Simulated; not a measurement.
# Band gap of GaN (P6_3mc) from density functionals to GW, part 2 of 2

What gap does each level of theory give for GaN (P6_3mc), and in what time?

Density functionals, hybrids and G0W0, plane waves, PAW. Known limits of the many-body steps: finite bands, screening cutoff and k mesh; no spin-orbit coupling in G0W0; d shells not analysed.

So far. Step 6 (HSE06 on the 6×6×4 mesh): Over mesh and listed points the gap is 3.149 eV, direct, at k = Γ. HSE06 against PBE: 3.149 − 1.891 = +1.258 eV. The runs also differ in mesh (12×12×4 and 6×6×4), so how much of this comes from the functional alone is not known. Step 7 (PBE0 on the 6×6×4 mesh): Over mesh and listed points the gap is 3.840 eV, direct, at k = Γ. PBE0 against HSE06: 3.840 − 3.149 = +0.691 eV, with the same mesh, files and cutoff, and both edges at the same k points.

The database entry behind the starting cell has ideal inner coordinates that were not refined, so it need not match the best structure at ambient conditions.

In doubt: masses and optical values from hybrid runs of this build are listed as unsure (step 10), which bears on the screening that GW takes from such a start.

### 8. DDH-PBE0 on the 6×6×4 mesh

The input asks for a share of exact exchange of one over the crystal's ε∞, which the program works out first.

This step: DFT, dielectric-dependent PBE0 (fraction 1/eps_inf of PBE), plane waves, PAW.

input.yaml reads:

```yaml
crystal:
  lattice:
    - [3.19, 0.0, 0.0]
    - [-1.595, 2.7626210381, 0.0]
    - [0.0, 0.0, 5.189]
  atoms:
    - { symbol: Ga, position: [0.6666666667, 0.3333333333, 0.0] }
    - { symbol: Ga, position: [0.3333333333, 0.6666666667, 0.5] }
    - { symbol: "N", position: [0.6666666667, 0.3333333333, 0.375] }
    - { symbol: "N", position: [0.3333333333, 0.6666666667, 0.875] }
  host: atoms
kpoints:
  mp_grid: { grid: [6, 6, 4] }
  band_path:
    path:
      - [0.0, 0.0, 0.0]
      - [0.5, 0.0, 0.0]
      - [0.33333333, 0.33333333, 0.0]
      - [0.0, 0.0, 0.5]
      - [0.5, 0.0, 0.5]
      - [0.33333333, 0.33333333, 0.5]
    npoints: 1
hamiltonian:
  xc:
    exchange: pbe
    correlation: pbe
    exx: { coeff: inverse_dielectric }
  pseudopotentials: { kind: paw, paw: { folder: "./paw" } }
scf:
  occupations: { method: fixed }
  n_extra_bands: 5
output:
  eigenvalues: true
```

Launch:

```console
> dft run input.yaml --threads 3 --pin off --max-ram 92160MiB --backend cuda --events-out ev --progress --plain --runs-dir out --devices 1 --max-vram 13GiB
```

Numbers of over 12 decimals in the logs are rounded to 6 here.

The log of the run:

```text
[...]
the fraction of exact exchange is that of a crystal of Ga2N2
GPUs: using 1 of 1 available (devices: 1).
[...]
a weight of exact exchange comes from the crystal, and the text's number only plans the run
Solving k-mesh 6×6×4 for the fraction of exact exchange
[...]
Fermi energy:    8.862497 eV
[...]
--- Band table (eV; the first three rows and the last of 21) ---
  k-point 0: bands = [... 14 lower, 7.7503, 8.8032, 8.8625, 8.8625, 12.0677, 14.5658, 19.7667, 20.3282, ... 1 higher]
  k-point 1: bands = [... 14 lower, 7.9050, 7.9050, 8.6904, 8.6904, 13.2855, 14.6761, 19.3351, 20.0201, ... 1 higher]
  k-point 2: bands = [... 14 lower, 8.2893, 8.2893, 8.2893, 8.2893, 14.5386, 14.5386, 18.9434, 18.9434, ... 1 higher]
  k-point 20: bands = [... 14 lower, 4.4382, 4.4382, 7.2861, 7.2861, 16.7799, 16.7799, 17.6143, 17.6143, ... 1 higher]
[key lines of the parts left out:]
Free energy (F): -8336.608723 eV
```

Run time: 76 s. Hardware: 1 × NVIDIA H100 80GB HBM3 (shared by 6 runs) with 3 threads of AMD EPYC 7R13 (Zen 3), shared host; peak memory 2.2 GiB; 66 s of CPU time.

Numbers from this step:

```yaml
gap: 3.205 eV
valence_top_at: Γ
conduction_bottom_at: Γ
least_direct_gap: 3.205 eV
exact_exchange_fraction: 0.1712
```

Over mesh and listed points the gap is 3.205 eV, direct, at k = Γ. DDH-PBE0 against PBE0: 3.205 − 3.840 = −0.635 eV, with the same mesh, files and cutoff, and both edges at the same k points.

### 9. G0W0@PBE, 6×6×4 mesh, 293 empty bands, screening to 200 eV

G0W0 replaces the xc potential by a self-energy built once from the orbitals of the start. Levels are corrected in the window of bands that the input names, at points of the mesh.

This step: G0W0 on PBE, plane waves, PAW.

input.yaml reads:

```yaml
crystal:
  lattice:
    - [3.19, 0.0, 0.0]
    - [-1.595, 2.7626210381, 0.0]
    - [0.0, 0.0, 5.189]
  atoms:
    - { symbol: Ga, position: [0.6666666667, 0.3333333333, 0.0] }
    - { symbol: Ga, position: [0.3333333333, 0.6666666667, 0.5] }
    - { symbol: "N", position: [0.6666666667, 0.3333333333, 0.375] }
    - { symbol: "N", position: [0.3333333333, 0.6666666667, 0.875] }
kpoints:
  mp_grid: { grid: [6, 6, 4] }
hamiltonian:
  xc: pbe
  pseudopotentials: { kind: paw, paw: { folder: "./paw" } }
scf:
  occupations: { method: fixed }
gw:
  n_empty_bands: 293
  ecut_chi: 200.0
  qp_bands: [v2, c2]
  qp_kpoints: band_edges
  screening: { model: contour_deformation }
```

The log of the run:

```text
GPUs: using 1 of 1 available (devices: 1).
[...]
GPU FFT provider: cuFFT
GPU libraries: cuBLAS 13.8.2, cuFFT 12.4.0, cuSOLVER 12.3.4
Crystal: 4 atoms, lattice volume = 45.729 Å³
Basis set: ecut = 420 eV, 917 PW (Γ)
Bands: 22, of which v1, the nominal top of the filled ones, is band 18 counted from 1 (17 counted from 0)
Symmetry: 12 space group operations
[...]
k-points: 21 of 144 (time reversal used)
[...]
1    20     14.0264   -10.1639    -4.6092   -15.3102  0.8063    14.5670    14.5634  root
[...]
20    17      8.1880   -22.2764     3.1586   -18.2403  0.7629     7.2970     7.3105  root
    20    18      8.1880   -22.2764     3.1586   -18.2403  0.7629     7.2970     7.3105  root
    20    19     16.0948    -9.5392    -4.9027   -14.9797  0.8043    16.6370    16.6327  root
    20    20     16.0948    -9.5392    -4.9027   -14.9797  0.8043    16.6370    16.6327  root
[key lines of the parts left out:]
SCF converged after 9 iterations
Free energy (F): -8335.821065 eV
Fermi energy:    9.680356 eV
```

Run time: 37 s. Hardware: 1 × NVIDIA H100 80GB HBM3 (shared by 6 runs) with 3 threads; peak memory 1.5 GiB; 25 s of CPU time.

Numbers from this step:

```
bands summed                                    : 311
RPA ε∞ on this mesh (eigenvalues)               : 5.962, 5.997, 5.997
plane waves in the screening matrix             : 311
G0W0 gap over the corrected points              : 3.048 eV
k of the valence top                            : 0, 0, 0
k of the conduction bottom                      : 0, 0, 0
starting gap on the mesh                        : 1.890 eV
Z at the valence top                            : 0.7678
Z at the conduction bottom                      : 0.8030
least direct G0W0 gap over the corrected points : 3.048 eV
```

Over 15 of 21 irreducible mesh points the G0W0 gap is 3.048 eV, direct, at k = Γ. The PBE gap of this run on the mesh is 1.890 eV. The two states that bound the G0W0 gap lie that far apart at the start, so the correction of the gap is 3.048 − 1.890 = +1.158 eV.

### 10. G0W0@HSE06, 6×6×4 mesh, 136 empty bands, screening to 120 eV

This step: G0W0 on HSE06, plane waves, PAW.

input.yaml, as its differences from that of step 9:

```diff
@@ -13,3 +13,3 @@
 hamiltonian:
-  xc: pbe
+  xc: hse06
   pseudopotentials: { kind: paw, paw: { folder: "./paw" } }
@@ -18,4 +18,4 @@
 gw:
-  n_empty_bands: 293
-  ecut_chi: 200.0
+  n_empty_bands: 136
+  ecut_chi: 120
   qp_bands: [v2, c2]
```

The log of the run:

```text
GPUs: using 1 of 1 available (devices: 1).
[...]
GPU FFT provider: cuFFT
GPU libraries: cuBLAS 13.8.2, cuFFT 12.4.0, cuSOLVER 12.3.4
Crystal: 4 atoms, lattice volume = 45.729 Å³
Basis set: ecut = 420 eV, 917 PW (Γ)
Bands: 22, of which v1, the nominal top of the filled ones, is band 18 counted from 1 (17 counted from 0)
Symmetry: 12 space group operations
[...]
k-points: 21 of 144 (time reversal used)
[...]
1    19     13.1982   -11.3797    -3.6287   -15.5108  0.8265    13.7022    13.7006  root
     1    20     14.6270    -9.6798    -4.2136   -14.3555  0.8357    15.0906    15.0891  root
[...]
20    17      7.2509   -22.1520     3.0696   -18.9992  0.7976     7.1677     7.1678  root
    20    18      7.2509   -22.1520     3.0696   -18.9992  0.7976     7.1677     7.1678  root
    20    19     16.7269    -8.9567    -4.4516   -13.8117  0.8349    17.1316    17.1303  root
    20    20     16.7269    -8.9567    -4.4516   -13.8117  0.8349    17.1316    17.1303  root
[key lines of the parts left out:]
Free energy (F): -8336.815766 eV
Fermi energy:    8.847837 eV
```

Elapsed: 45 s, on 1 × NVIDIA H100 80GB HBM3 (shared by 6 runs) with 3 threads; peak memory 1.6 GiB.

Numbers from this step:

```yaml
bands_summed: 154
rpa_eps_infinity_on_this_mesh_eigenvalues: 4.545, 4.545, 4.562
plane_waves_in_the_screening_matrix: 135
g0w0_gap_over_the_corrected_points: 3.607 eV
k_of_the_valence_top: 0, 0, 0
k_of_the_conduction_bottom: 0, 0, 0
starting_gap_on_the_mesh: 3.149 eV
z_at_the_valence_top: 0.8024
z_at_the_conduction_bottom: 0.8336
least_direct_g0w0_gap_over_the_corrected_points: 3.607 eV
```

Over 15 of 21 irreducible mesh points the G0W0 gap is 3.607 eV, direct, at k = Γ. The HSE06 gap of this run on the mesh is 3.149 eV. The two states that bound the G0W0 gap lie that far apart at the start, so the correction of the gap is 3.607 − 3.149 = +0.458 eV. G0W0@HSE06 against G0W0@PBE with 154 bands (a further run, in the table below): 3.607 − 3.012 = +0.595 eV, with the same mesh, files and cutoffs, and both edges at the same k points.

### 11. G0W0@LDA, 6×6×4 mesh, 136 empty bands, screening to 120 eV

This step: G0W0 on LDA, plane waves, PAW.

input.yaml, as its differences from that of step 10:

```diff
@@ -13,3 +13,3 @@
 hamiltonian:
-  xc: hse06
+  xc: lda
   pseudopotentials: { kind: paw, paw: { folder: "./paw" } }
```

The log of the run:

```text
[...]
GPUs: using 1 of 1 available (devices: 1).
[...]
GPU FFT provider: cuFFT
GPU libraries: cuBLAS 13.8.2, cuFFT 12.4.0, cuSOLVER 12.3.4
Crystal: 4 atoms, lattice volume = 45.729 Å³
Basis set: ecut = 420 eV, 917 PW (Γ)
Bands: 22, of which v1, the nominal top of the filled ones, is band 18 counted from 1 (17 counted from 0)
Symmetry: 12 space group operations
[...]
1    20     13.5583   -10.2770    -4.5013   -15.8015  0.8065    14.5973    14.5816  root
[...]
20    17      7.7989   -22.2212     3.3088   -18.4614  0.7647     7.3449     7.3479  root
    20    18      7.7989   -22.2212     3.3088   -18.4614  0.7647     7.3449     7.3479  root
    20    19     15.6069    -9.6621    -4.8392   -15.5265  0.8042    16.6505    16.6322  root
    20    20     15.6069    -9.6621    -4.8392   -15.5265  0.8042    16.6505    16.6322  root
[key lines of the parts left out:]
SCF converged after 9 iterations
Free energy (F): -8164.160836 eV
Fermi energy:    9.310067 eV
```

Elapsed: 26 s, on 1 × NVIDIA H100 80GB HBM3 (shared by 6 runs) with 3 threads; peak memory 1.2 GiB; 21 s of CPU time.

Numbers from this step:

```
bands summed                                    : 154
RPA ε∞ on this mesh (eigenvalues)               : 6.068, 6.137, 6.137
plane waves in the screening matrix             : 135
G0W0 gap over the corrected points              : 3.053 eV
k of the valence top                            : 0, 0, 0
k of the conduction bottom                      : 0, 0, 0
starting gap on the mesh                        : 1.899 eV
Z at the valence top                            : 0.7698
Z at the conduction bottom                      : 0.8033
least direct G0W0 gap over the corrected points : 3.053 eV
```

Over 15 of 21 irreducible mesh points the G0W0 gap is 3.053 eV, direct, at k = Γ. The LDA gap of this run on the mesh is 1.899 eV. The two states that bound the G0W0 gap lie that far apart at the start, so the correction of the gap is 3.053 − 1.899 = +1.154 eV. G0W0@LDA against G0W0@HSE06 with 154 bands: 3.053 − 3.607 = −0.554 eV, with the same mesh, files and cutoffs, and both edges at the same k points. The program's warnings for this run: pseudo functional mismatch.

### 12. Gap and time by level

Each gap is the least one over the points named; times are wall times on shared hosts, not benchmarks. A G0W0 time includes the run's own self-consistent start. Runs with listed points see these and the mesh alone, so an edge that moves elsewhere is missed. Rows marked * are further runs, not shown as steps, whose inputs differ from the G0W0 step on the same start in the columns given; solver thresholds can differ too.

```
     level     mesh       files, cutoff  bands summed, screening                            points  gap (eV)  valence top  conduction bottom  least direct gap (eV)  time
       LDA  12×12×4  soft_1 PAW, 420 eV                        -            mesh and listed points     1.901            Γ                  Γ                  1.901  17 s
       PBE  12×12×4  soft_1 PAW, 420 eV                        -                     mesh and path     1.891            Γ                  Γ                  1.891  19 s
   PBE+SOC  12×12×4  soft_1 PAW, 420 eV                        -            mesh and listed points     1.888            Γ                  Γ                  1.888  15 s
    r2SCAN  12×12×4  soft_1 PAW, 500 eV                        -            mesh and listed points     2.306            Γ                  Γ                  2.306  15 s
     HSE06    6×6×4  soft_1 PAW, 420 eV                        -            mesh and listed points     3.149            Γ                  Γ                  3.149  35 s
      PBE0    6×6×4  soft_1 PAW, 420 eV                        -            mesh and listed points     3.840            Γ                  Γ                  3.840  26 s
  DDH-PBE0    6×6×4  soft_1 PAW, 420 eV                        -            mesh and listed points     3.205            Γ                  Γ                  3.205  76 s
 G0W0@PBE*    6×6×4  soft_1 PAW, 420 eV                66, 60 eV  15 of 21 irreducible mesh points     2.866            Γ                  Γ                  2.866  16 s
 G0W0@PBE*    6×6×4  soft_1 PAW, 420 eV              154, 120 eV  15 of 21 irreducible mesh points     3.012            Γ                  Γ                  3.012  19 s
  G0W0@PBE    6×6×4  soft_1 PAW, 420 eV              311, 200 eV  15 of 21 irreducible mesh points     3.048            Γ                  Γ                  3.048  37 s
 G0W0@PBE*    6×6×2  soft_1 PAW, 420 eV              154, 120 eV  11 of 14 irreducible mesh points     2.976            Γ                  Γ                  2.976  17 s
G0W0@HSE06    6×6×4  soft_1 PAW, 420 eV              154, 120 eV  15 of 21 irreducible mesh points     3.607            Γ                  Γ                  3.607  45 s
  G0W0@LDA    6×6×4  soft_1 PAW, 420 eV              154, 120 eV  15 of 21 irreducible mesh points     3.053            Γ                  Γ                  3.053  26 s
```

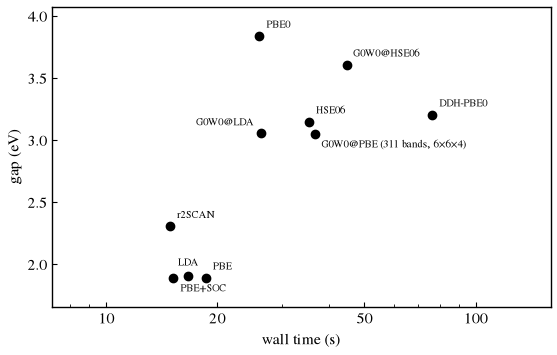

Gap against wall time for the runs shown as steps.

### 13. Outcome

| Property | Result |
| --- | --- |
| LDA, over mesh and listed points | 1.901 eV |
| PBE, over mesh and path | 1.891 eV |
| PBE+SOC, over mesh and listed points | 1.888 eV |
| r2SCAN, over mesh and listed points | 2.306 eV |
| HSE06, over mesh and listed points | 3.149 eV |
| PBE0, over mesh and listed points | 3.840 eV |
| DDH-PBE0, over mesh and listed points | 3.205 eV |
| G0W0@PBE (311 bands, 6×6×4), over 15 of 21 irreducible mesh points | 3.048 eV |
| G0W0@HSE06, over 15 of 21 irreducible mesh points | 3.607 eV |
| G0W0@LDA, over 15 of 21 irreducible mesh points | 3.053 eV |
| known limits | finite bands, screening cutoff and k mesh; no spin-orbit coupling in G0W0; d shells not analysed |

What this shows: The rows run from 1.888 eV (PBE+SOC) to 3.840 eV (PBE0). They differ in mesh, plane-wave cutoff, bands and screening cutoff of G0W0 and the points over which the gap was sought as well as in level, so only pairs that share these are like for like. PBE against LDA: 1.891 − 1.901 = −0.010 eV, with the same mesh, files and cutoff, and both edges at the same k points. PBE+SOC against PBE: 1.888 − 1.891 = −0.003 eV, with the same mesh, set of files (read in its fully relativistic form for the spin-orbit run) and cutoff, and both edges at the same k points. The spin-orbit run sees mesh and listed points alone, so its gap is an upper bound: the coupling can move an edge off these points, the more so as this crystal has no centre of inversion, and the change over the zone, its sign included where it is small, is not known. PBE0 against HSE06: 3.840 − 3.149 = +0.691 eV, with the same mesh, files and cutoff, and both edges at the same k points. DDH-PBE0 against PBE0: 3.205 − 3.840 = −0.635 eV, with the same mesh, files and cutoff, and both edges at the same k points. G0W0@HSE06 against G0W0@PBE with 154 bands: 3.607 − 3.012 = +0.595 eV, with the same mesh, files and cutoffs, and both edges at the same k points. G0W0@LDA against G0W0@HSE06 with 154 bands: 3.053 − 3.607 = −0.554 eV, with the same mesh, files and cutoffs, and both edges at the same k points. The dielectric-dependent hybrid took 0.171 of exact exchange, against 0.25 in PBE0. G0W0@PBE (311 bands, 6×6×4) moves the gap of its own start on the mesh by 3.048 − 1.890 = +1.158 eV, between the same two levels. Both edges that PBE shows over mesh and path lie at k points where levels were corrected. Levels at other points were not corrected, so a lower G0W0 gap elsewhere in the zone is not ruled out. G0W0@HSE06 moves the gap of its own start on the mesh by 3.607 − 3.149 = +0.458 eV, between the same two levels. Both edges that HSE06 shows over mesh and listed points lie at k points where levels were corrected. Levels at other points were not corrected, so a lower G0W0 gap elsewhere in the zone is not ruled out. G0W0@LDA moves the gap of its own start on the mesh by 3.053 − 1.899 = +1.154 eV, between the same two levels. Both edges that LDA shows over mesh and listed points lie at k points where levels were corrected. Levels at other points were not corrected, so a lower G0W0 gap elsewhere in the zone is not ruled out. What spin-orbit coupling does to the G0W0 levels was not computed, so no sum with the G0W0 gap is formed. For G0W0@PBE: from 66 bands and 60 eV to 311 bands and 200 eV the gap moves by 3.048 − 2.866 = +0.182 eV (rung by rung 2.866, 3.012, 3.048 eV); bands and screening cutoff rise together, so their parts are not told apart. A line in one over the bands through the two highest rungs gives 3.048 + (3.048 − 3.012) × 154 / (311 − 154) = 3.083 eV, and through the pair below 3.012 + (3.012 − 2.866) × 66 / (154 − 66) = 3.122 eV. The two differ by 0.039 eV, not under the 0.030 eV asked, so the law does not hold well over these rungs and the limit is not known. The other G0W0 rows are shown at one basis each (154 bands), so their distance from the limit is not known here. With the 6×6×2 mesh in place of the 6×6×4 mesh and all else as in the G0W0@PBE row with 154 bands, the gap differs by 2.976 − 3.012 = −0.036 eV, and that of the start by 1.891 − 1.890 = +0.001 eV. For G0W0@LDA: the program's warnings for this run: pseudo functional mismatch. The G0W0 runs are scalar-relativistic. One-shot GW is known to converge slowly in bands for compounds with shallow d shells. The cell holds Ga; the filling of the d shell and its place against the gap were not analysed here. G0W0@PBE runs of this series with other atomic data on the same mesh, not shown as steps, give 3.018 eV (hard PAW, 1020 eV, 162 bands, screening to 120 eV; the table's row with the same empty bands and screening cutoff has 3.012 eV); where bands and cutoffs differ too, the part of the files is not isolated.

[Paths, hosts, dates, memory and timing lines, banners, echoed tables and standing remarks are left out of the program output.]

[Logs are printed without paths, hosts, clocks, repeated set-up lines and the standing remarks that a program may print on its own settings, such as how far it seeks lower states.]

[Runs of the session that timed out or met a known fault of the program may be left out.]

[Cells called generated may have been cut or substituted from an entry of the Crystallography Open Database or the Materials Project.]

[Hosts, paths, dates, database ids (printed as entryN), source tags and the programs' standing remarks are cut or masked in the printed files.]

[Where an RPA ε∞ is given, it is that of the G0W0 mesh and is not shown converged in it. Names of k-points follow the symmetry that the program found, which can be lower than the space group named. Band edges on a path are those of the sampled points; other points can move an edge, and change direct to indirect where valleys lie close.]

[Hybrid gaps are those of their k-mesh and are not shown converged in it.]
